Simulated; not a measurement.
# The (111) face of fcc Al (4-atom slab): surface electronic structure, part 2 of 2

Aim: the bands that angle-resolved photoemission would see on the (111) face of fcc Al (4-atom slab), and the vacuum level.

Measurements to set the runs against:
- Work function, clean Al(111): 4.24 eV (quoted literature experimental value). Quoted in “Microstructure, Corrosion and Mechanical Properties of TiC Particles/Al-5Mg Composite Fillers for Tungsten Arc Welding of 5083 Aluminum Alloy”, 2019, pmc:6766326.

DFT, PBEsol, plane-wave PAW, scalar-relativistic; PAW set soft_1.

So far, work function, upper face (eV): step 2 (relaxation) 4.08.

### Step 3. Bands by layer

This is the main run. States are solved along the surface zone's path and weighed by where they lie along the normal, since photoemission sees the top layers.

Contents of input.yaml:

```yaml
crystal:
  lattice:
    - [2.8637824638, 0.0, 0.0]
    - [1.4318912319, 2.4801083646, 0.0]
    - [0.0, 0.0, 21.0148057707]
  atoms:
    - { symbol: Al, position: [0.0, 0.0, 0.665401532] }
    - { symbol: Al, position: [0.6666666667, 0.6666666667, 0.555633838] }
    - { symbol: Al, position: [0.3333333333, 0.3333333333, 0.444366162] }
    - { symbol: Al, position: [0.0, 0.0, 0.334598468] }
kpoints:
  mp_grid: { grid: [18, 18, 1] }
scf:
  occupations: { method: fermi_dirac, width: 0.05 }
  n_extra_bands: 8
hamiltonian:
  xc: pbesol
  pseudopotentials: { kind: paw, paw: { folder: soft_1 }, xc_functional: pbe }
output:
  forces: true
  write_potential: true
  volumetric_format: []
  dos:
    projected: true
    de: 0.05
    e_range: [-30, 12]
    method: { smearing: { sigma: 0.15, scheme: gaussian } }
  eigenstates:
    kpoints:
      - [-0.33333333, 0.33333333, 0.0]
      - [-0.36666667, 0.31666667, 0.0]
      - [-0.4, 0.3, 0.0]
      - [-0.43333333, 0.28333333, 0.0]
      - [-0.46666667, 0.26666667, 0.0]
      - [0.5, 0.25, 0.0]
      # [... 40 more points ...]
      - [-0.36666667, 0.26666667, 0.0]
      - [-0.35, 0.3, 0.0]
    e_range: [-8.0, 4.0]
    unfold:
      supercell_matrix: [[1, 0, 0], [0, 1, 0], [0, 0, 1]]
      layers:
        axis: 3
        edges: [0.144256, 0.418144, 0.581856, 0.583545, 0.855744]
```

The run is started by

```bash
$ dft run input.yaml --threads 4 --pin off --max-ram 11264MiB --backend cpu --events-out ev --progress --plain --runs-dir out
```

Numbers of over 12 decimals in the logs are rounded to 6 here.

What it wrote:

```text
[...]
Crystal: 4 atoms, lattice volume = 149.257 Å³
Basis set: ecut = 420 eV, 2951 PW (Γ), exchange–correlation on 40×40×288 points (8 copies of the dense FFT grid, shifted against one another)
Bands: 14, of which v1, the nominal top of the filled ones, is band 6 counted from 1 (5 counted from 0)
Symmetry: 12 space group operations
[...]
k-points: 37 of 324
[...]
SCF iter   1: F=—  HF=-2098.001963 eV  |F-HF|=—  |Δ(HF+E_count)|=         —  Δρ=1.94e-2  dr2=4.69e0  ethr=3.10e-3  ⟨swp⟩=9.7  Hψ=4822  notcnv=0  defer=13
[...]
SCF iter   8: F=-2097.299198 eV  HF=-2097.299198 eV  |F-HF|=1.06e-9  |Δ(HF+E_count)|=   5.36e-8  Δρ=6.01e-7  dr2=1.13e-9  ethr=8.33e-10  ⟨swp⟩=18.6  Hψ=4782  notcnv=0
SCF 1 converged in 8 iterations: F = -2097.299198 eV  dr2 = 1.13e-9
[...]
NSCF: frozen V_eff on 48 k-points
[...]
SCF converged after 8 iterations
Free energy (F): -2097.299198 eV
[...]
Internal energy: -2097.280574 eV  (E = F + TS)
E sigma→0 (E₀):  -2097.289886 eV
Entropy (-TS):   -0.018624 eV (-4.656 meV/atom)
Fermi energy:    1.259474 eV
[...]
--- Forces (eV/Å), atoms counted from 1 ---
  atom   1  Al    -0.00000000     0.00000000     0.01024484
  atom   2  Al    -0.00000000     0.00000000    -0.21050663
  atom   3  Al     0.00000000    -0.00000000     0.21050663
  atom   4  Al    -0.00000000    -0.00000000    -0.01024484
  max |Σ_I F_I| component: 1.85e-17 eV/Å
--- Band table (eV; the first three rows and the last of 37) ---
  k-point 0: bands = [... 2 lower, -6.7698, -4.5369, -2.0813, 0.8185, 3.4237, 4.9959, 5.3164, 7.1990, ... 4 higher]
  k-point 1: bands = [... 2 lower, -6.6967, -4.4639, -2.0118, 0.8878, 3.4927, 5.0679, 5.3897, 7.2682, ... 4 higher]
  k-point 2: bands = [... 2 lower, -6.4778, -4.2452, -1.8035, 1.0947, 3.6970, 5.2815, 5.6078, 7.4456, ... 4 higher]
  k-point 36: bands = [... 2 lower, -1.6932, -0.8575, -0.8575, -0.7547, 0.6801, 0.6801, 1.6792, 3.1764, ... 4 higher]
```

Run time: 3.4 s. Hardware: 4 threads of Arm Neoverse V1, shared host; peak memory 0.41 GiB.

Reading the cycles: dr2 is the Hartree energy of the density residual (eV), the measure of convergence; HF is the Harris–Foulkes estimate of the energy, which meets the free energy F at convergence.

Numbers from this step:

| Property | Result |
| --- | --- |
| free energy | -2097.2992 eV |
| energy at zero smearing | -2097.2899 eV |
| smearing term TS | 0.01862 eV |
| Fermi energy | 1.259 eV |
| zero of energy | Fermi level |
| share of occupied states in no projected shell | 0.0158 of the occupied states in the window |
| DOS at the Fermi level | 2.219 states/eV/cell |
| work function, upper face | 4.089 eV |
| work function, lower face | 4.089 eV |

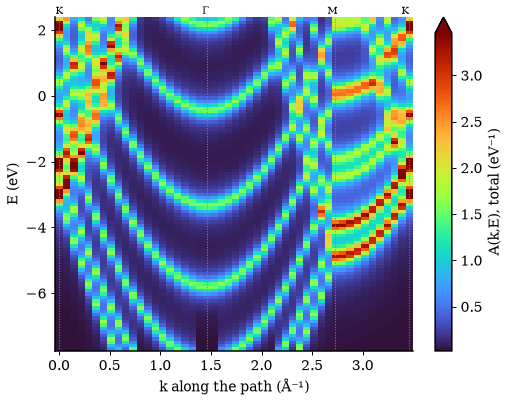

A(k,E), total over k along the path and E. Zero: Fermi level.

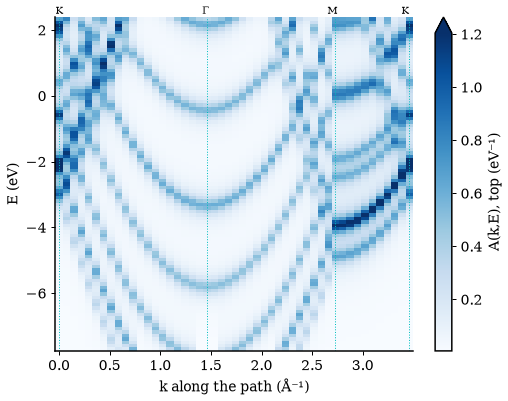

A(k,E), top over k along the path and E. Zero: Fermi level.

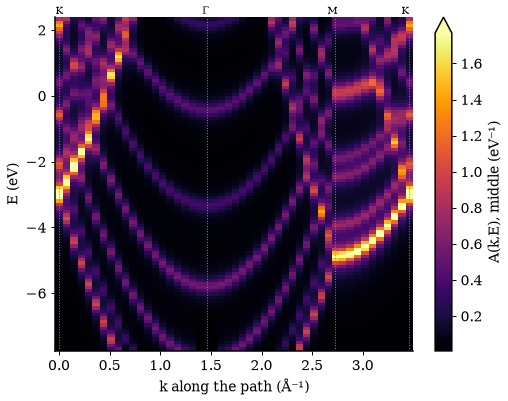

A(k,E), middle over k along the path and E. Zero: Fermi level.

Peaks of A(k,E) at the labelled points: for each region the eleven nearest the zero at most, each over 6 % of that point's highest, and the highest may be left out; weight and spread sum the levels within three half widths or 0.3 eV, so near peaks share levels. Peaks of the spectral function, the first 40 of 45 rows:

| point | weight on | E (eV) | A (1/eV) | weight near the peak | rms spread of levels (eV) |
| --- | --- | --- | --- | --- | --- |
| K | total | -2.98 | 4.794 | 3 | 0.047 |
| K | total | -2.08 | 4.816 | 3 | 0.048 |
| K | total | -0.58 | 3.391 | 2 | 0 |
| K | total | 0.42 | 1.835 | 1 | 0 |
| K | total | 2.14 | 3.922 | 3 | 0.117 |
| K | top | -2.98 | 0.974 | 0.576 | 0.046 |
| K | top | -2.1 | 1.836 | 1.167 | 0.047 |
| K | top | -0.58 | 1.14 | 0.672 | 0 |
| K | top | 0.42 | 0.636 | 0.349 | 0 |
| K | top | 2.14 | 1.227 | 0.974 | 0.121 |
| K | middle | -2.98 | 2.798 | 1.817 | 0.048 |
| K | middle | -2.08 | 1.103 | 0.633 | 0.051 |
| K | middle | -0.58 | 1.109 | 0.655 | 0 |
| K | middle | 0.42 | 0.561 | 0.302 | 0 |
| K | middle | 2.16 | 1.43 | 1.023 | 0.104 |
| Γ | total | -5.8 | 1.605 | 1 | 0 |
| Γ | total | -3.34 | 1.613 | 1 | 0 |
| Γ | total | -0.44 | 1.614 | 1 | 0 |
| Γ | total | 2.16 | 1.629 | 1 | 0 |
| Γ | top | -5.8 | 0.51 | 0.317 | 0 |
| Γ | top | -3.34 | 0.61 | 0.379 | 0 |
| Γ | top | -0.44 | 0.572 | 0.354 | 0 |
| Γ | top | 2.16 | 0.618 | 0.38 | 0 |
| Γ | middle | -5.8 | 0.57 | 0.356 | 0 |
| Γ | middle | -3.34 | 0.38 | 0.235 | 0 |
| Γ | middle | -0.44 | 0.465 | 0.29 | 0 |
| Γ | middle | 2.16 | 0.307 | 0.19 | 0 |
| M | total | -4.88 | 3.287 | 2 | 0.027 |
| M | total | -3.94 | 3.368 | 2 | 0.009 |
| M | total | -2.48 | 1.866 | 2 | 0.289 |
| M | total | -1.9 | 1.847 | 2 | 0.289 |
| M | total | 0.06 | 2.679 | 2 | 0.093 |
| M | total | 2.14 | 2.031 | 2 | 0.179 |
| M | top | -4.88 | 0.669 | 0.389 | 0.027 |
| M | top | -3.94 | 1.296 | 0.787 | 0.009 |
| M | top | -2.48 | 0.607 | 0.665 | 0.289 |
| M | top | -1.9 | 0.628 | 0.665 | 0.289 |
| M | top | 0.04 | 0.864 | 0.641 | 0.093 |
| M | top | 2.14 | 0.763 | 0.75 | 0.179 |
| M | middle | -4.88 | 1.914 | 1.202 | 0.027 |

The DOS has structure finer than the step of the table below, so its rows give means over 1 eV, whole bins alone (the curve runs from -12.6 to 3.92 eV). Peaks (eV: height): total -0.1: 2.32, 0.8: 2.60, 1.4: 2.25, 2.2: 2.53, 2.6: 2.65, 3.0: 2.72, 3.6: 2.74; Al 3p -2.4: 1.49, -1.7: 1.52, -0.2: 1.52, 0.9: 1.79, 2.6: 1.75, 3.0: 1.89, 3.6: 1.65; Al 3s -5.3: 0.650, -1.0: 0.644, -0.1: 0.782, 0.8: 0.668, 1.4: 0.741, 2.2: 0.717, 3.6: 0.643.

Table of DOS by E, zero at the Fermi level; means over each step; values in states/eV/cell:

| E (eV) | total | Al 3p | Al 3s |
| --- | --- | --- | --- |
| -12 | 0 | 0 | 0 |
| -11 | 0.0767 | 0.0193 | 0.0573 |
| -10 | 0.374 | 0.177 | 0.196 |
| -9 | 0.624 | 0.372 | 0.251 |
| -8 | 0.783 | 0.493 | 0.288 |
| -7 | 0.908 | 0.592 | 0.313 |
| -6 | 0.980 | 0.624 | 0.350 |
| -5 | 1.27 | 0.793 | 0.467 |
| -4 | 1.34 | 0.889 | 0.437 |
| -3 | 1.58 | 1.15 | 0.397 |
| -2 | 1.56 | 1.18 | 0.354 |
| -1 | 1.51 | 0.971 | 0.487 |
| 0 | 1.89 | 1.24 | 0.561 |
| 1 | 1.98 | 1.32 | 0.528 |
| 2 | 1.94 | 1.23 | 0.512 |
| 3 | 2.22 | 1.44 | 0.479 |

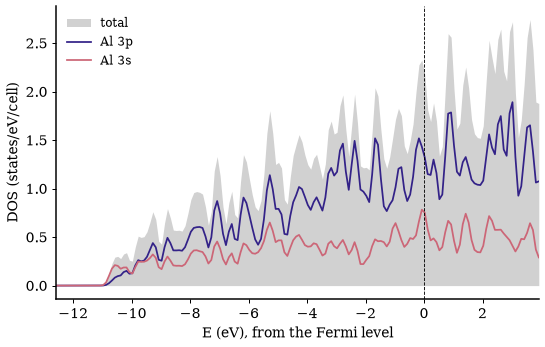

DOS against E.

This run's widths, added to any smearing of the DOS itself: Gaussian 0.35 eV, Lorentzian 0.2 eV plus 0.05 an eV of depth. The intensity by binding energy, zero at the Fermi level; values in % of the maximum within 13 eV:

| binding energy (eV) | 21.2 eV | 100 eV | 1486.7 eV | 5414.7 eV | 8047.8 eV |
| --- | --- | --- | --- | --- | --- |
| -1 | 4.04 | 4.10 | 4.03 | 3.99 | 3.99 |
| 0 | 66.3 | 66.4 | 66.4 | 66.2 | 66.2 |
| 1 | 99.4 | 97.5 | 99.5 | 99.6 | 99.6 |
| 2 | 74.0 | 87.0 | 71.9 | 68.2 | 67.7 |
| 3 | 86.2 | 96.0 | 84.5 | 81.3 | 81.0 |
| 4 | 83.6 | 82.4 | 83.9 | 83.7 | 83.7 |
| 5 | 85.2 | 78.8 | 86.2 | 87.5 | 87.6 |
| 6 | 69.8 | 65.3 | 70.4 | 71.1 | 71.2 |
| 7 | 61.7 | 57.9 | 62.2 | 62.7 | 62.7 |
| 8 | 53.1 | 48.0 | 53.9 | 54.8 | 54.9 |
| 9 | 43.0 | 36.7 | 44.1 | 45.4 | 45.5 |
| 10 | 31.1 | 23.6 | 32.6 | 34.4 | 34.6 |
| 11 | 11.8 | 8.32 | 12.5 | 13.4 | 13.5 |
| 12 | - | 2.55 | 3.35 | 3.50 | 3.52 |

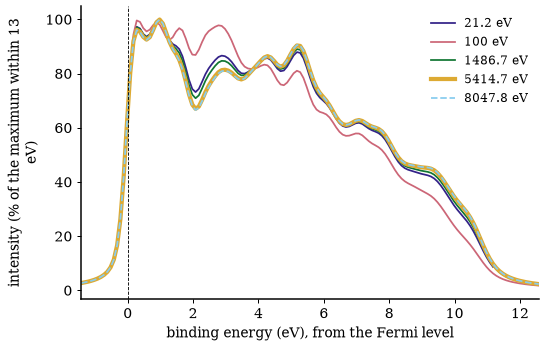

Intensity, plotted against binding energy.

Maxima picked by a test of local sharpness, so broad peaks and shoulders can be missing; peaks within 0.45 eV of a curve's cut are left out. Valence peaks, by row:

| photon energy (eV) | binding energy (eV) | height (% of the maximum within 13 eV) | main shell | its share (%) |
| --- | --- | --- | --- | --- |
| 21.2 | 7.05 | 61.87 | Al 3s | 82.15 |
| 21.2 | 5.2 | 88.06 | Al 3s | 83.14 |
| 21.2 | 4.25 | 85.79 | Al 3s | 81.03 |
| 21.2 | 2.9 | 86.65 | Al 3s | 74.51 |
| 21.2 | 0.95 | 100 | Al 3s | 80.84 |
| 21.2 | 0.3 | 97.57 | Al 3s | 78.93 |
| 100 | 7 | 57.96 | Al 3p | 53.31 |
| 100 | 5.2 | 81.12 | Al 3p | 52.12 |
| 100 | 4.2 | 83.34 | Al 3p | 56.05 |
| 100 | 2.8 | 97.86 | Al 3p | 65.37 |
| 100 | 1.6 | 96.86 | Al 3p | 63.07 |
| 100 | 0.9 | 98.9 | Al 3p | 56.52 |
| 100 | 0.3 | 100 | Al 3p | 59.51 |
| 1487 | 7.05 | 62.36 | Al 3s | 87.91 |
| 1487 | 5.2 | 89.19 | Al 3s | 88.71 |
| 1487 | 4.25 | 86.22 | Al 3s | 87.21 |
| 1487 | 2.9 | 84.76 | Al 3s | 82.36 |
| 1487 | 0.95 | 100 | Al 3s | 87.05 |
| 1487 | 0.3 | 97.34 | Al 3s | 85.75 |
| 5415 | 7.05 | 62.86 | Al 3s | 97.07 |
| 5415 | 5.2 | 90.55 | Al 3s | 97.29 |
| 5415 | 4.3 | 86.45 | Al 3s | 96.92 |
| 5415 | 2.95 | 81.45 | Al 3s | 95.57 |
| 5415 | 0.95 | 100 | Al 3s | 96.84 |
| 5415 | 0.3 | 96.38 | Al 3s | 96.49 |
| 8048 | 7.05 | 62.91 | Al 3s | 98.12 |
| 8048 | 5.2 | 90.71 | Al 3s | 98.27 |
| 8048 | 4.3 | 86.48 | Al 3s | 98.03 |
| 8048 | 2.95 | 81.08 | Al 3s | 97.15 |
| 8048 | 0.95 | 100 | Al 3s | 97.98 |
| 8048 | 0.3 | 96.28 | Al 3s | 97.75 |

The planar mean, electrostatic potential oscillates, so the rows of the table below give means over windows of 2 Å about each position, cut where the curve ends. Its maxima inside the range that stand out by 2 % of the span (Å: eV): 7.0: -5.42, 8.2: -0.589, 9.3: -5.54, 10.5: -0.364, 11.7: -5.54, 12.8: -0.589, 14.0: -5.42. Its minima: 6.7: -6.10, 7.4: -6.10, 9.0: -6.13, 9.6: -6.17, 11.4: -6.17, 12.0: -6.13, 13.6: -6.10, 14.3: -6.10.

From the Fermi level. Planar mean, electrostatic potential against z; means over each step:

| z (Å) | planar mean, electrostatic potential (eV) |
| --- | --- |
| 0 | 4.09 |
| 2 | 4.09 |
| 4 | 4.02 |
| 6 | -0.830 |
| 8 | -3.88 |
| 10 | -3.83 |
| 12 | -4.38 |
| 14 | -4.53 |
| 16 | 3.26 |
| 18 | 4.08 |
| 20 | 4.09 |

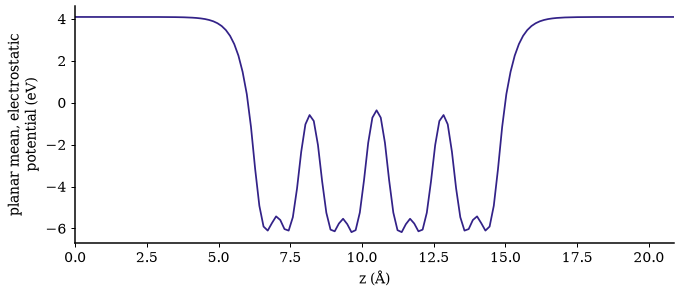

Planar mean, electrostatic potential against z.

The intensity has structure finer than the step of the table below, so its rows give means over 2 eV, whole bins alone (the curve runs from -12.6 to 1.43 eV). Peaks (eV: height): Al K-beta -2.7: 100.0; Al K-beta, E along x -2.8: 100; Al K-beta, E along y -2.8: 100; Al K-beta, E along z -1.4: 103; Al L2,3 -5.3: 82.9, -1.0: 94.6, -0.2: 99.5.

Shapes are the site's partial DOS without matrix elements, which overweights lines from ligand s bands. The intensity by emission energy less the core level's binding energy, zero at the Fermi level; means over each step; values in % of the unpolarised maximum:

| emission energy less the core level's binding energy (eV) | Al K-beta | Al K-beta, E along x | Al K-beta, E along y | Al K-beta, E along z | Al L2,3 |
| --- | --- | --- | --- | --- | --- |
| -10 | 17.3 | 18.0 | 18.0 | 16.0 | 29.4 |
| -8 | 40.9 | 43.1 | 43.1 | 36.5 | 46.5 |
| -6 | 57.9 | 63.5 | 63.5 | 46.8 | 63.4 |
| -4 | 77.2 | 85.0 | 85.0 | 61.6 | 70.6 |
| -2 | 94.1 | 90.9 | 90.9 | 101 | 68.2 |
| 0 | 51.7 | 47.2 | 47.2 | 58.8 | 47.7 |

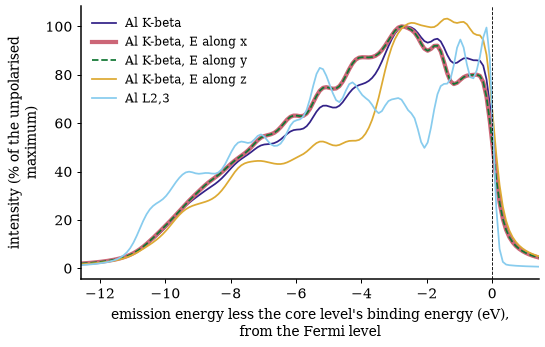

Intensity against emission energy less the core level's binding energy.

Sums over each group's atoms; left-over states aren't shared out by site. Site centres, by row:

| group | element | shell | occupied states | centre of occupied part (eV) | centre up to the window's top (eV) |
| --- | --- | --- | --- | --- | --- |
| layer 1 | Al | 3s | 1.024 | -4.446 | -2.487 |
| layer 1 | Al | 3p | 1.923 | -3.646 | -1.175 |
| layer 2 | Al | 3s | 0.9248 | -4.783 | -2.266 |
| layer 2 | Al | 3p | 2.033 | -4.316 | -2.05 |
| layer 3 | Al | 3s | 0.9248 | -4.783 | -2.266 |
| layer 3 | Al | 3p | 2.033 | -4.316 | -2.05 |
| other layers | Al | 3s | 1.024 | -4.446 | -2.487 |
| other layers | Al | 3p | 1.923 | -3.646 | -1.175 |

Window up to 3.9 eV. Shell moments, by row:

| element | shell | occupied states an atom | centre of occupied part (eV) | rms width of occupied part (eV) | centre up to the window's top (eV) | rms width up to the window's top (eV) |
| --- | --- | --- | --- | --- | --- | --- |
| Al | 3s | 0.9743 | -4.606 | 2.97 | -2.377 | 3.987 |
| Al | 3p | 1.978 | -3.991 | 2.69 | -1.596 | 3.683 |

Shapes are the site's partial DOS without matrix elements, which overweights lines from ligand s bands. Emission peaks, by row:

| line | energy (eV) | height (%) |
| --- | --- | --- |
| Al K-beta | -5.1 | 67.33 |
| Al K-beta | -2.65 | 100 |
| Al K-beta | -1.7 | 94.99 |
| Al K-beta | -0.8 | 86.97 |
| Al K-beta, E along x | -5.1 | 74.92 |
| Al K-beta, E along x | -2.75 | 100.1 |
| Al K-beta, E along x | -1.7 | 92.29 |
| Al K-beta, E along x | -0.5 | 80.08 |
| Al K-beta, E along y | -5.1 | 74.92 |
| Al K-beta, E along y | -2.75 | 100.1 |
| Al K-beta, E along y | -1.7 | 92.29 |
| Al K-beta, E along y | -0.5 | 80.08 |
| Al K-beta, E along z | -7.15 | 44.42 |
| Al K-beta, E along z | -5.2 | 52.47 |
| Al K-beta, E along z | -2.45 | 101.5 |
| Al K-beta, E along z | -1.4 | 103.3 |
| Al K-beta, E along z | -0.9 | 102 |
| Al L2,3 | -9.3 | 39.96 |
| Al L2,3 | -7.65 | 52.42 |
| Al L2,3 | -7.1 | 55.38 |
| Al L2,3 | -5.25 | 83.11 |
| Al L2,3 | -4.3 | 76.97 |
| Al L2,3 | -2.85 | 70.41 |
| Al L2,3 | -0.95 | 94.59 |
| Al L2,3 | -0.2 | 100 |

Recipe: projected DOS times atomic cross section and asymmetry factor (linear light, 10° from the polarisation), occupied states only, Fermi edge at 77 K, a Lorentzian width of 0.2 eV growing by 0.05 eV per eV of binding energy, and a resolution of 0.35 eV. Each atom is damped by exp[−depth/(λ cos θ)], θ = 45° from the normal, λ from the universal curve. Curves are cut 10 eV under the photon energy, above any shell that the free atom's threshold puts out of reach, or at the lower edge of the window: 11.2 eV at 21.2 eV, 12.6 eV at 100 eV, 12.6 eV at 1486.7 eV, 12.6 eV at 5414.7 eV and 12.6 eV at 8047.8 eV. Matrix elements of the solid and inelastic losses aren't modelled, nor non-dipole terms, which matter above 3 keV.

How the area divides among the shells (%):

| shell | 21.2 eV | 100 eV | 1486.7 eV | 5414.7 eV | 8047.8 eV |
| --- | --- | --- | --- | --- | --- |
| Al 3s | 80.6 | 43.6 | 86.9 | 96.8 | 98.0 |
| Al 3p | 19.4 | 56.4 | 13.1 | 3.2 | 2.0 |

Cross sections used, in Mb an electron:

| shell | 21.2 eV | 100 eV | 1486.7 eV | 5414.7 eV | 8047.8 eV |
| --- | --- | --- | --- | --- | --- |
| Al 3s | 0.15 | 0.053 | 3.5e-4 | 1.3e-5 | 4.3e-6 |
| Al 3p | 0.070 | 0.040 | 4.0e-5 | 4.4e-7 | 1.0e-7 |

Regions along c: top from 12.3 to 18.0 Å, middle from 8.8 to 12.2 Å.

States with weight above 0.08 nearest the zero at K of the zone, within the window kept, -8.0 to 2.4 eV (levels that the program groups as degenerate share a row):

| E (eV) | weight, total | weight, top | weight, middle |
| --- | --- | --- | --- |
| -3.05 | 1.00 | 0.18 | 0.63 |
| -2.95 | 2.00 | 0.40 | 1.19 |
| -2.12 | 2.00 | 0.83 | 0.32 |
| -2.01 | 1.00 | 0.34 | 0.31 |
| -0.58 | 2.00 | 0.67 | 0.66 |
| 0.42 | 1.00 | 0.35 | 0.30 |
| 1.92 | 1.00 | 0.38 | 0.23 |
| 2.17 | 2.00 | 0.59 | 0.79 |

States with weight above 0.08 nearest the zero at Γ of the zone, within the window kept, -8.0 to 2.4 eV (levels that the program groups as degenerate share a row):

| E (eV) | weight, total | weight, top | weight, middle |
| --- | --- | --- | --- |
| -5.80 | 1.00 | 0.32 | 0.36 |
| -3.34 | 1.00 | 0.38 | 0.23 |
| -0.44 | 1.00 | 0.35 | 0.29 |
| 2.16 | 1.00 | 0.38 | 0.19 |

States with weight above 0.08 nearest the zero at M of the zone, within the window kept, -8.0 to 2.4 eV (levels that the program groups as degenerate share a row):

| E (eV) | weight, total | weight, top | weight, middle |
| --- | --- | --- | --- |
| -4.91 | 1.00 | 0.19 | 0.61 |
| -4.86 | 1.00 | 0.20 | 0.59 |
| -3.94 | 1.00 | 0.42 | 0.15 |
| -3.93 | 1.00 | 0.37 | 0.25 |
| -2.48 | 1.00 | 0.32 | 0.35 |
| -1.90 | 1.00 | 0.34 | 0.32 |
| -0.04 | 1.00 | 0.35 | 0.30 |
| 0.15 | 1.00 | 0.29 | 0.40 |
| 2.12 | 1.00 | 0.38 | 0.24 |

The largest force component on a free atom is 0.010 eV/Å, so the atoms are at rest for these settings too. At the Fermi level the DOS is 2.22 states/eV a cell, and on the broadened curves Al 3p holds 61 % of the total there.

### Step 4. Results

| Item | Value |
| --- | --- |
| work function | 4.09 eV |

In words: The Fermi level of the (111) face of fcc Al (4-atom slab) lies 4.09 eV below the vacuum. At 21.2 eV the valence spectrum has its highest listed peaks within 10.8 eV at 0.3 eV (Al 3s), 0.9 eV (Al 3s), 2.9 eV (Al 3s), 4.2 eV (Al 3s) and 5.2 eV (Al 3s). At 1486.7 eV the valence spectrum has its highest listed peaks within 12.2 eV at 0.3 eV (Al 3s), 0.9 eV (Al 3s), 2.9 eV (Al 3s), 4.2 eV (Al 3s) and 5.2 eV (Al 3s). The shell named is the one with most of the intensity, cross sections included, not always the one with most states there. In the main run, from 1486.7 eV towards hard X-rays the Al 3s share grows by 11 points, as its cross section falls more slowly with photon energy than those of the shells it gains on. Against experiment, the work function is 4.09 eV here and 4.24 eV measured (quoted in “Microstructure, Corrosion and Mechanical Properties of TiC Particles/Al-5Mg Composite Fillers for Tungsten Arc Welding of 5083 Aluminum Alloy”, 2019, pmc:6766326), 0.15 eV lower in the calculation. Small or evenly spaced maxima in the DOS and spectra can be ripples of the k-mesh or the slab's few quantum-well levels. The slab's own atoms span 7.0 Å, so bulk bands appear as a few quantum-well levels, and states of the two faces can mix.

[Logs are printed without paths, hosts, clocks, repeated set-up lines and the standing remarks that a program may print on its own settings, such as how far it seeks lower states.]

[Hosts, paths, dates, database ids (printed as entryN), source tags and the programs' standing remarks are cut or masked in the printed files.]

[Maps of the electrostatic potential energy from the program leave out the sawtooth potential of an applied field or a dipole correction, so their vacuum need not be flat; work functions include it.]
